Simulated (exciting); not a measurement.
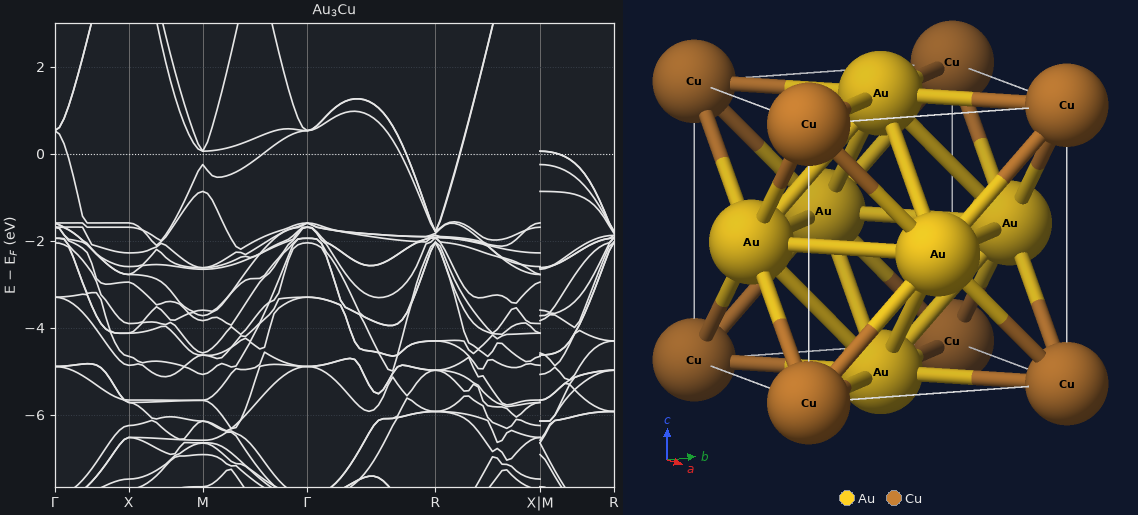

Band structure, beside the structure. Energies are counted from the Fermi level.

The material is Au3Cu, space group Pm-3m (No. 221), 4 atoms in the cell, volume scaled by a factor 0.88; cubic a = 3.814 Å.

Method: PBEsol with TS dispersion, all-electron LAPW+lo, shipped species files, valence relativity iora*, no spin polarisation, no spin-orbit coupling, 7×7×7 k mesh, Gaussian smearing of 0.05 eV (exciting).

> Does this material conduct, going by its bands?

A metal: 3 bands cross the Fermi level along this path.

Spin-orbit coupling is left out, which matters for Au.

Cost: the exciting run behind this (4 atoms in its input) took 5.8 min of wall time on one thread of AMD EPYC 7R43 (Zen 3). The host was shared with other jobs.
